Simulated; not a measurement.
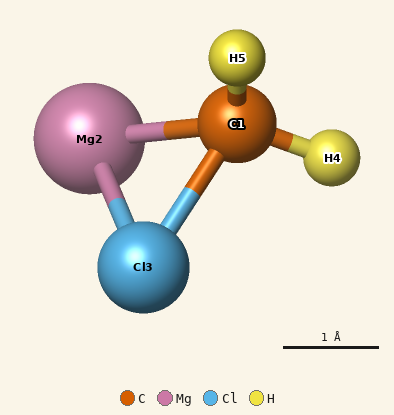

**Figure 1.** The structure (ball-and-stick view, seen at a tilt; atoms are numbered from 1 in the order of the input). Sticks mark near contacts.

## Single-point calculation of CH$_{2}$ClMg (charge +1)

The run: single-point calculation of CH$_{2}$ClMg, charge +1. Method and program: RKS r2SCAN-D4/def2-TZVPP.

The geometry comes from this level: PBE0-D4/def2-TZVP.

### Input
```yaml
crystal:
  periodic: [false, false, false]
  atoms:
    - {symbol: C, position_ang: [-0.735869, 0.503451, -0.420232]}
    - {symbol: Mg, position_ang: [0.206324, -0.801280, 0.803255]}
    - {symbol: Cl, position_ang: [0.580877, -0.341511, -1.486639]}
    - {symbol: H, position_ang: [-1.690557, 0.283849, -0.890349]}
    - {symbol: H, position_ang: [-0.503104, 1.564644, -0.438976]}
basis:
  gaussian: {orbitals: def2-TZVPP}
total_charge: 1
hamiltonian: {xc: r2scan, dispersion: d4}
```

Hardware: 2 threads of Arm Neoverse V2, 23 GiB of memory available, shared host.

Command:
```bash
dft run in.yaml --threads 2 --pin off --events-out ev --progress --plain --max-ram 4352MiB
```

### What the program printed
```
Functional definition: r2SCAN
  name "r2SCAN"
  cite "Furness, Kaplan, Ning, Perdew & Sun, J. Phys. Chem. Lett. 11, 8208 (2020) doi:10.1021/acs.jpclett.0c02405"
  cite "Furness, Kaplan, Ning, Perdew & Sun, J. Phys. Chem. Lett. 11, 9248 (2020) doi:10.1021/acs.jpclett.0c03077"
  parent r2scan
  parameter k0 = 0.174
  parameter k1 = 0.065
  parameter a1 = 4.9479
  exchange = r2scan_x(k0 = k0, k1 = k1, a1 = a1)
  correlation = r2scan_c
880 factors; their error is unknown
mean field evaluation 1: about -19013.1185 eV, gradient 7.7e1 eV
mean field evaluation 2: about -18976.2869 eV, gradient 1.1e2 eV
mean field evaluation 4: about -19026.9533 eV, gradient 1.2e1 eV
mean field evaluation 8: about -19027.3593 eV, gradient 2.0e-1 eV
mean field evaluation 16: about -19027.3384 eV, gradient 1.2e-4 eV
mean field -19027.33839689 eV, -699.2417888926 hartree, gradient 3.4e-5 eV, S^2 0.000000; 0 other end points of the search recorded, 0 dependent functions left out
reference -19027.33841030 eV, -699.2417893853 hartree; 18, 18 occupied and 115, 115 virtual orbitals, 880 factors
Total energy: -19027.35330789 eV, -699.2423368617 hartree
```

### Results in brief

- outcome: converged
- total energy: −19027.3533 eV
- mean-field energy: −19027.3384 eV
- dispersion energy: −0.0149 eV
- SCF solution under orbital rotations: stable
- wall time: 2.4 s (CPU time 4.3 s)
- peak memory: 0.16 GiB
